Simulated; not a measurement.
**CdTe (F-43m): a band-gap study from PBE to G0W0 at the band limit**

The study climbs from cheap functionals to G0W0 on CdTe (F-43m) and then asks what each convergence step is worth.

Program: an electronic-structure code. Level of theory: density functionals, hybrids, G0W0, plane waves, PAW. Results are calculated unless marked as measured.

**Experimental background.**

- Gap 1.48 ± 0.02 eV: direct optical gap from Tauc analysis, 1.5 h deposition; UV-vis diffuse reflectance; film (electrodeposited 1.5 h on FTO, Te-rich) (“Electrodeposition of CdTe Thin Films for Solar Energy Water Splitting”, 2020, pmc:7177234).

- Gap 1.592 eV: near-band-edge L1 bound-exciton energy extrapolated to 0 K (Varshni), slightly below the true gap; temperature-dependent photoluminescence; 0 K; bulk crystal (vertical Bridgman single crystal) (“Photoluminescence characteristics of Cd1-xMnxTe single crystals grown by the vertical Bridgman method”, 2012, pmc:3275455).

- Gap 1.32 ± 0.02 eV: direct optical gap from Tauc analysis, 2.5 h deposition; UV-vis diffuse reflectance; film (electrodeposited 2.5 h on FTO, nearly stoichiometric) (“Electrodeposition of CdTe Thin Films for Solar Energy Water Splitting”, 2020, pmc:7177234).

Report form: the programs' logs are mostly left out.

In doubt: masses and optical values from hybrid runs of this build are listed as unsure (step 13), which bears on the screening that GW takes from such a start.

**1. The starting structure**

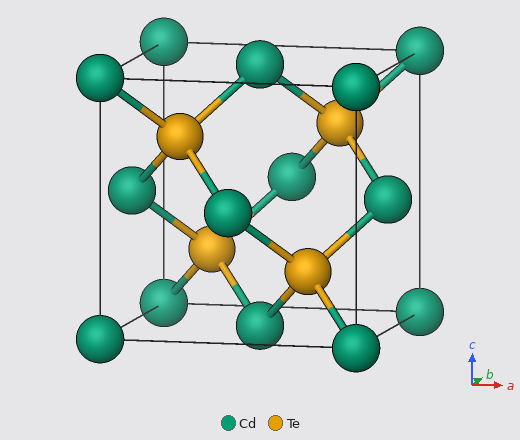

The starting structure, seen slightly off an axis (cadmium teal, tellurium orange). This picture shows the conventional cell, with its axes. Bonds to atoms that aren't drawn are left out. Some periodic images of atoms are drawn too.

The cell and positions come from the Crystallography Open Database and are kept as given unless a step says otherwise. Spin-orbit coupling is left out unless a step names it. The default PAW set here is soft_1. Its files were made with PBE; for other functionals the partial waves and projectors stay those of PBE.

**2. PBE bands**

Levels along a band path, at the cheap level, show where the edges lie and whether the meshes to come will hold them.

This step: DFT, PBE, plane waves, PAW.

input.yaml

```yaml
crystal:
  lattice:
    - [0.0, 3.24, 3.24]
    - [3.24, 0.0, 3.24]
    - [3.24, 3.24, 0.0]
  atoms:
    - { symbol: Cd, position: [0.0, 0.0, 0.0] }
    - { symbol: Te, position: [0.25, 0.25, 0.25] }
kpoints:
  mp_grid: { grid: [6, 6, 6] }
  band_path:
    path:
      - [[0.0, 0.0, 0.0], [-0.5, -0.5, 0.0], [-0.375, -0.375, 0.25]]
      - [[-0.375, 0.0, 0.375], [0.0, 0.0, 0.0], [0.0, 0.0, 0.5], [-0.5, -0.25, 0.25], [-0.5, -0.5, 0.0]]
    npoints: 10
hamiltonian:
  xc: pbe
  pseudopotentials: { kind: paw, paw: { folder: "./paw" } }
scf:
  occupations: { method: fermi_dirac, width: 0.02 }
  n_extra_bands: 4
output:
  eigenvalues: true
  write_density: true
  write_potential: true
  elf: true
  volumetric_format: npy
```

Command:

```console
$ dft run input.yaml --threads 3 --pin off --max-ram 92160MiB --backend cuda --events-out ev --progress --plain --runs-dir out --devices 1 --max-vram 13GiB
```

The job ended after 17 s (1 × NVIDIA H100 80GB HBM3 (shared by 6 runs) with 3 threads of AMD EPYC 7R13 (Zen 3), shared host; peak memory 0.96 GiB).

This step gave:

```yaml
filled_bands: 18
gap: 0.7707 eV
valence_top_at: Γ
conduction_bottom_at: Γ
least_direct_gap: 0.7707 eV
```

The gap is direct, at Γ.

Electronic bands along the path, in eV, zero at the top of the highest nominally filled band:

```
    point  band 15  band 16  band 17  band 18  band 19  band 20  band 21  band 22
        Γ    -8.02     0.00     0.00     0.00     0.77     4.62     4.62     4.62
        X    -7.53    -4.30    -1.86    -1.86     2.61     2.68     8.83     9.15
        U    -7.48    -4.20    -2.55    -1.54     2.90     4.52     7.35     7.48
jump to K    -7.48    -4.20    -2.55    -1.54     2.90     4.52     7.35     7.48
        Γ    -8.02     0.00     0.00     0.00     0.77     4.62     4.62     4.62
        L    -7.67    -4.42    -0.77    -0.77     1.82     5.21     5.21     7.07
        W    -7.45    -4.18    -2.32    -2.19     4.26     4.69     5.57     6.32
        X    -7.53    -4.30    -1.86    -1.86     2.61     2.68     8.83     9.15
```

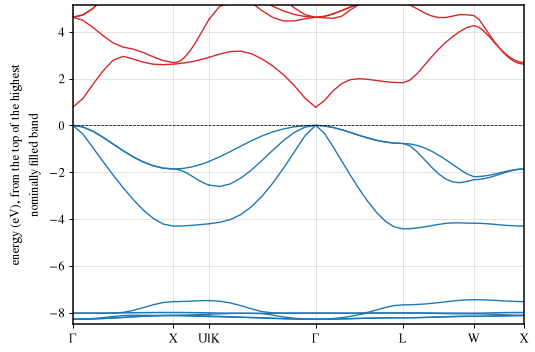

Electronic bands along the path; lines of filled and empty bands in two colours.

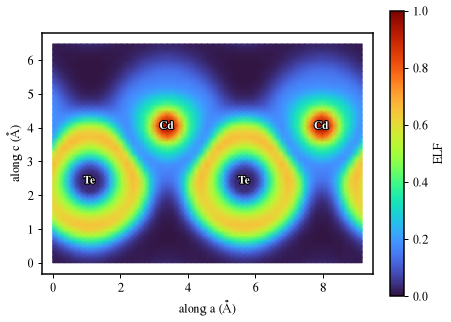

ELF in the ac plane of a cell with a along [110], b along [-110] and c along [001] of the cube at fractional y = 0.000, with atoms of Cd and Te within 0.2 Å of it. It is the smooth field of the valence electrons, not physical close to the nuclei. The map starts off the cell's origin, so that atoms lie inside it.

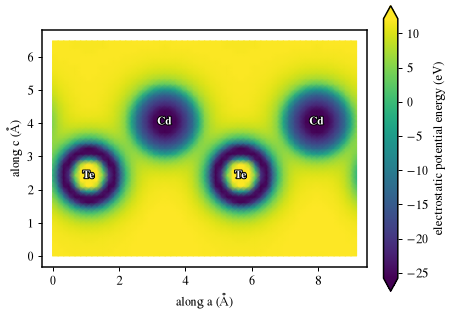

Electrostatic potential energy in the ac plane of a cell with a along [110], b along [-110] and c along [001] of the cube at fractional y = 0.000, with atoms of Cd and Te within 0.2 Å of it. With pseudopotentials it is smooth inside the atoms' cores, unlike the true potential. The map starts off the cell's origin, so that atoms lie inside it.

**3. LDA**

Another semilocal functional, at almost no cost, to see the spread among them.

This step: DFT, LDA, plane waves, PAW.

input.yaml

```yaml
crystal:
  lattice:
    - [0.0, 3.24, 3.24]
    - [3.24, 0.0, 3.24]
    - [3.24, 3.24, 0.0]
  atoms:
    - { symbol: Cd, position: [0.0, 0.0, 0.0] }
    - { symbol: Te, position: [0.25, 0.25, 0.25] }
kpoints:
  mp_grid: { grid: [6, 6, 6] }
  band_path:
    path:
      - [0.0, 0.0, 0.0]
      - [-0.5, -0.5, 0.0]
      - [-0.375, -0.375, 0.25]
      - [-0.375, 0.0, 0.375]
      - [0.0, 0.0, 0.5]
      - [-0.5, -0.25, 0.25]
    npoints: 1
hamiltonian:
  xc: lda
  pseudopotentials: { kind: paw, paw: { folder: "./paw" } }
scf:
  occupations: { method: fixed }
  n_extra_bands: 4
output:
  eigenvalues: true
```

The job ended after 9.1 s (1 × NVIDIA H100 80GB HBM3 (shared by 6 runs) with 3 threads; peak memory 0.91 GiB; 3 s of CPU time).

Numbers from this step:

| Quantity | Value |
| --- | --- |
| gap | 0.5103 eV |
| valence top at | Γ |
| conduction bottom at | Γ |
| least direct gap | 0.5103 eV |

The gap stands −0.26 eV against PBE.

**4. PBE+SOC**

Spin-orbit coupling can split or shift the edges; a non-collinear run measures by how much.

This step: DFT, PBE with spin-orbit coupling, plane waves, PAW.

input.yaml, the sections that differ from step 3:

```yaml
hamiltonian:
  xc: pbe
  pseudopotentials: { kind: paw_fr, paw: { folder: "./paw" } }
scf:
  occupations: { method: fermi_dirac, width: 0.02 }
  n_extra_bands: 8
magnetization:
  noncollinear: true
  spin_orbit: true
# crystal, kpoints, output: as in step 3
```

It took 12 s on 1 × NVIDIA H100 80GB HBM3 (shared by 6 runs) with 3 threads; peak memory 0.97 GiB; 4.7 s of CPU time.

Numbers from this step:

```
gap                  : 0.5019 eV
valence top at       : Γ
conduction bottom at : Γ
least direct gap     : 0.5019 eV
```

The gap stands −0.27 eV against PBE.

**5. r2SCAN**

r2SCAN sits between gradient functionals and hybrids in what it does to gaps, at little more than semilocal cost.

This step: DFT, r2SCAN, plane waves, PAW.

input.yaml, the sections that differ from step 4:

```yaml
hamiltonian:
  xc: r2scan
  pseudopotentials: { kind: paw, paw: { folder: "./paw" } }
scf:
  occupations: { method: fixed }
  n_extra_bands: 4
output:
  eigenvalues: true
  write_density: true
  write_potential: true
  elf: true
  volumetric_format: npy
# crystal, kpoints: as in step 4
# magnetization: removed
```

It took 14 s on 1 × NVIDIA H100 80GB HBM3 (shared by 6 runs) with 3 threads; peak memory 1 GiB; 3.3 s of CPU time.

This step gave:

```yaml
gap: 1.275 eV
valence_top_at: Γ
conduction_bottom_at: Γ
least_direct_gap: 1.275 eV
```

The gap stands +0.50 eV against PBE.

**6. HSE06**

HSE06 mixes in a quarter of exact exchange at short range. Exchange couples all pairs of k points, which makes a full band path dear, so levels are read on the mesh and at chosen points.

This step: DFT, HSE06, plane waves, PAW.

input.yaml, the sections that differ from step 5:

```yaml
kpoints:
  mp_grid: { grid: [4, 4, 4] }
  band_path:
    path:
      - [0.0, 0.0, 0.0]
      - [-0.5, -0.5, 0.0]
      - [-0.375, -0.375, 0.25]
      - [-0.375, 0.0, 0.375]
      - [0.0, 0.0, 0.5]
      - [-0.5, -0.25, 0.25]
    npoints: 1
hamiltonian:
  xc: hse06
  pseudopotentials: { kind: paw, paw: { folder: "./paw" } }
output:
  eigenvalues: true
# crystal, scf: as in step 5
```

Run time: 25 s. Hardware: 1 × NVIDIA H100 80GB HBM3 (shared by 6 runs) with 3 threads; peak memory 1.1 GiB.

Numbers from this step:

```
gap                  : 1.650 eV
valence top at       : Γ
conduction bottom at : Γ
least direct gap     : 1.650 eV
```

The gap stands +0.88 eV against PBE.

**7. PBE0**

PBE0 keeps its quarter of exact exchange at all distances, which suits crystals with ε∞ near 4 best.

This step: DFT, PBE0, plane waves, PAW.

input.yaml: that of step 6 with these lines changed.

```diff
@@ -20,3 +20,3 @@
 hamiltonian:
-  xc: hse06
+  xc: pbe0
   pseudopotentials: { kind: paw, paw: { folder: "./paw" } }
```

It took 24 s on 1 × NVIDIA H100 80GB HBM3 (shared by 6 runs) with 3 threads; peak memory 1.1 GiB.

Numbers from this step:

```yaml
gap: 2.291 eV
valence_top_at: Γ
conduction_bottom_at: Γ
least_direct_gap: 2.291 eV
```

The gap stands +1.52 eV against PBE.

**8. DDH-PBE0**

Here the share of exact exchange is set once to one over ε∞ of the semilocal ground state, the screening that GW applies at long range.

This step: DFT, dielectric-dependent PBE0 (fraction 1/eps_inf of PBE), plane waves, PAW.

input.yaml: that of step 7 with these lines changed.

```diff
@@ -8,2 +8,3 @@
     - { symbol: Te, position: [0.25, 0.25, 0.25] }
+  host: atoms
 kpoints:
@@ -20,3 +21,6 @@
 hamiltonian:
-  xc: pbe0
+  xc:
+    exchange: pbe
+    correlation: pbe
+    exx: { coeff: inverse_dielectric }
   pseudopotentials: { kind: paw, paw: { folder: "./paw" } }
```

It took 36 s on 1 × NVIDIA H100 80GB HBM3 (shared by 6 runs) with 3 threads; peak memory 1.2 GiB.

This step gave:

```yaml
gap: 1.447 eV
valence_top_at: Γ
conduction_bottom_at: Γ
least_direct_gap: 1.447 eV
exact_exchange_fraction: 0.1153
```

The gap stands +0.68 eV against PBE; the share of exchange is 0.115, one over an ε∞ of 8.7.

**9. Dielectric tensor**

ε∞ sets how strongly the crystal screens. Perturbation theory gives it with local fields and without a sum over empty bands.

This step: dielectric response by perturbation theory, PBE, plane waves, PAW.

input.yaml

```yaml
crystal:
  lattice:
    - [0.0, 3.24, 3.24]
    - [3.24, 0.0, 3.24]
    - [3.24, 3.24, 0.0]
  atoms:
    - { symbol: Cd, position: [0.0, 0.0, 0.0] }
    - { symbol: Te, position: [0.25, 0.25, 0.25] }
kpoints:
  mp_grid: { grid: [6, 6, 6] }
hamiltonian:
  xc: pbe
  pseudopotentials: { kind: paw, paw: { folder: "./paw" } }
scf:
  occupations: { method: fixed }
dielectric: {}
```

Run time: 33 s. Hardware: 1 × NVIDIA H100 80GB HBM3 (shared by 6 runs) with 3 threads; peak memory 1.4 GiB.

Numbers from this step:

| Item | Value |
| --- | --- |
| stated error of ε∞ | 0.026 |

One over ε∞ averages 0.12, well under the quarter of exact exchange in PBE0, which by this rule of thumb may open the gap too far.

High-frequency dielectric tensor:

```
8.67 0.00 0.00
0.00 8.67 0.00
0.00 0.00 8.67
```

**10. G0W0, 4×4×4 mesh, 71 empty bands, screening to 60 eV**

G0W0 replaces the xc potential by the self-energy, built once from these orbitals. Only a window of levels is corrected, while the sums run over the empty bands that the input names.

This step: G0W0 on PBE, plane waves, PAW.

input.yaml, the sections that differ from step 9:

```yaml
kpoints:
  mp_grid: { grid: [4, 4, 4] }
gw:
  n_empty_bands: 71
  ecut_chi: 60
  qp_bands: [v2, c2]
  qp_kpoints: band_edges
  screening: { model: contour_deformation }
# crystal, hamiltonian, scf: as in step 9
# dielectric: removed
```

Run time: 18 s. Hardware: 1 × NVIDIA H100 80GB HBM3 (shared by 6 runs) with 3 threads; peak memory 1.1 GiB; 4.9 s of CPU time.

This step gave:

```
bands summed                                 : 89
RPA ε∞ on this mesh (eigenvalues)            : 26.24, 26.24, 26.24
plane waves in the screening matrix          : 65
G0W0 gap on the mesh                         : 1.355 eV
k of the valence top                         : 0, 0, 0
k of the conduction bottom                   : 0, 0, 0
starting gap on the mesh                     : 0.7600 eV
least direct G0W0 gap on the computed points : 1.355 eV
```

The gap on the mesh goes from 0.76 eV to 1.35 eV, a correction of +0.59 eV. Between the two edge states, bare exchange in place of the xc potential would open the gap by 6.00 eV, and correlation takes back 5.40 eV.

**11. G0W0, 4×4×4 mesh, 203 empty bands, screening to 120 eV**

Another rung: the empty bands reach about as high as the screening cutoff, so the two stay in balance.

input.yaml: that of step 10 with these lines changed.

```diff
@@ -16,4 +16,4 @@
 gw:
-  n_empty_bands: 71
-  ecut_chi: 60
+  n_empty_bands: 203
+  ecut_chi: 120
   qp_bands: [v2, c2]
```

Wall time 21 s (1 × NVIDIA H100 80GB HBM3 (shared by 6 runs) with 3 threads); peak memory 1.2 GiB.

Numbers from this step:

```
bands summed                                 : 221
RPA ε∞ on this mesh (eigenvalues)            : 26.22, 26.22, 26.22
plane waves in the screening matrix          : 181
G0W0 gap on the mesh                         : 1.366 eV
k of the valence top                         : 0, 0, 0
k of the conduction bottom                   : 0, 0, 0
starting gap on the mesh                     : 0.7600 eV
least direct G0W0 gap on the computed points : 1.366 eV
```

Against the run with 4×4×4 mesh, 71 empty bands, screening to 60 eV, the gap moves by +0.011 eV.

**12. G0W0, 4×4×4 mesh, 436 empty bands, screening to 200 eV**

input.yaml: that of step 11 with these lines changed.

```diff
@@ -16,4 +16,4 @@
 gw:
-  n_empty_bands: 203
-  ecut_chi: 120
+  n_empty_bands: 436
+  ecut_chi: 200.0
   qp_bands: [v2, c2]
```

Wall time 26 s (1 × NVIDIA H100 80GB HBM3 (shared by 6 runs) with 3 threads); peak memory 1.5 GiB; 10 s of CPU time.

Numbers from this step:

```
bands summed                                 : 454
RPA ε∞ on this mesh (eigenvalues)            : 26.19, 26.19, 26.19
plane waves in the screening matrix          : 411
q-points in the mesh                         : 64
G0W0 gap on the mesh                         : 1.330 eV
k of the valence top                         : 0, 0, 0
k of the conduction bottom                   : 0, 0, 0
starting gap on the mesh                     : 0.7600 eV
Z at the valence top                         : 0.7362
Z at the conduction bottom                   : 0.7580
least direct G0W0 gap on the computed points : 1.330 eV
```

Against the run with 4×4×4 mesh, 203 empty bands, screening to 120 eV, the gap moves by −0.04 eV.

Limits: finite bands, cutoff and mesh; mesh may overstate the screening; no spin-orbit coupling; coarse k mesh. v1 is the top filled band, c1 the lowest empty one. Levels before and after the correction, in eV, zero at the valence-band top of each column:

```
           conduction bottom  valence top
Kohn-Sham               0.76         0.00
     G0W0               1.33         0.00
```

```
             level  occupation  energy (eV)
Kohn-Sham  Γ v2-v1           2        0.000
Kohn-Sham     Γ c1           0        0.760
Kohn-Sham     Γ c2           0        4.600
     G0W0  Γ v2-v1           2        0.000
     G0W0     Γ c1           0        1.330
     G0W0     Γ c2           0        5.225
```

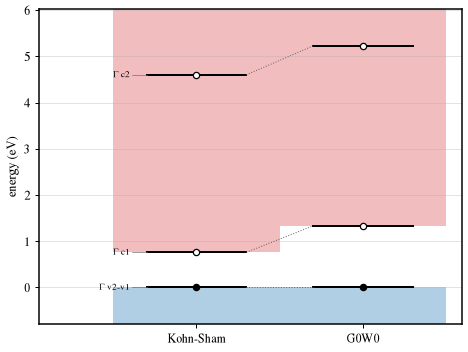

Levels before and after the correction. Shaded: valence and conduction bands. Filled marks are occupied levels, open marks empty ones.

How the two edges are built up, in eV (the quasiparticle level is the starting level plus Σx plus Σc less Vxc):

```
      run               edge  start      Σx     Σc     Vxc     Z    QP
 89 bands        valence top   7.48  -17.93   1.84  -15.90  0.74  7.29
 89 bands  conduction bottom   8.24   -9.35  -3.56  -13.32  0.76  8.65
221 bands        valence top   7.48  -17.93   1.52  -15.90  0.74  6.97
221 bands  conduction bottom   8.24   -9.35  -3.87  -13.32  0.76  8.34
454 bands        valence top   7.48  -17.93   1.41  -15.90  0.74  6.86
454 bands  conduction bottom   8.24   -9.35  -4.02  -13.32  0.76  8.19
```

**13. G0W0@HSE06, 4×4×4 mesh, 203 empty bands, screening to 120 eV**

One-shot GW remembers its start. Another functional's orbitals and levels show by how much. Bands and cutoff differ from the step before, so it is read against an earlier run that matches them.

This step: G0W0 on HSE06, plane waves, PAW.

input.yaml: that of step 12 with these lines changed.

```diff
@@ -11,3 +11,3 @@
 hamiltonian:
-  xc: pbe
+  xc: hse06
   pseudopotentials: { kind: paw, paw: { folder: "./paw" } }
@@ -16,4 +16,4 @@
 gw:
-  n_empty_bands: 436
-  ecut_chi: 200.0
+  n_empty_bands: 203
+  ecut_chi: 120
   qp_bands: [v2, c2]
```

Run time: 38 s. Hardware: 1 × NVIDIA H100 80GB HBM3 (shared by 6 runs) with 3 threads; peak memory 1.3 GiB.

This step gave:

```
bands summed                                 : 221
RPA ε∞ on this mesh (eigenvalues)            : 8.883, 8.883, 8.883
plane waves in the screening matrix          : 181
G0W0 gap on the mesh                         : 1.890 eV
k of the valence top                         : 0, 0, 0
k of the conduction bottom                   : 0, 0, 0
starting gap on the mesh                     : 1.650 eV
least direct G0W0 gap on the computed points : 1.890 eV
```

Against the run with 4×4×4 mesh, 203 empty bands, screening to 120 eV on PBE, the gap moves by +0.52 eV, while the start moved by +0.89 eV.

**14. G0W0@PBE, 4×4×4 mesh, 203 empty bands, screening to 120 eV, plasmon pole**

A plasmon pole stands in for the full frequency dependence of the screening; this run shows what that costs in accuracy.

This step: G0W0 on PBE, plane waves, PAW.

input.yaml, the sections that differ from step 13:

```yaml
hamiltonian:
  xc: pbe
  pseudopotentials: { kind: paw, paw: { folder: "./paw" } }
gw:
  n_empty_bands: 203
  ecut_chi: 120
  qp_bands: [v2, c2]
  qp_kpoints: band_edges
  screening: { model: godby_needs }
# crystal, kpoints, scf: as in step 13
```

Wall time 13 s (1 × NVIDIA H100 80GB HBM3 (shared by 6 runs) with 3 threads); peak memory 1.2 GiB.

Numbers from this step:

* bands summed: 221
* plasmon-pole fit frequency: 27.01 eV
* RPA ε∞ on this mesh (eigenvalues): 26.22, 26.22, 26.22
* plane waves in the screening matrix: 181
* G0W0 gap on the mesh: 1.452 eV
* k of the valence top: 0, 0, 0
* k of the conduction bottom: 0, 0, 0
* starting gap on the mesh: 0.7600 eV
* least direct G0W0 gap on the computed points: 1.452 eV

Against the run with 4×4×4 mesh, 203 empty bands, screening to 120 eV, the gap moves by +0.09 eV.

(Part 1 of 2 ends here.)

[Paths, hosts, dates, memory and timing lines, banners, echoed tables and standing remarks are left out of the program output.]

[Logs are printed without paths, hosts, clocks, repeated set-up lines and the standing remarks that a program may print on its own settings, such as how far it seeks lower states.]

[Runs of the session that timed out or met a known fault of the program may be left out.]

[Cells called generated may have been cut or substituted from an entry of the Crystallography Open Database or the Materials Project.]

[Hosts, paths, dates, database ids (printed as entryN), source tags and the programs' standing remarks are cut or masked in the printed files.]
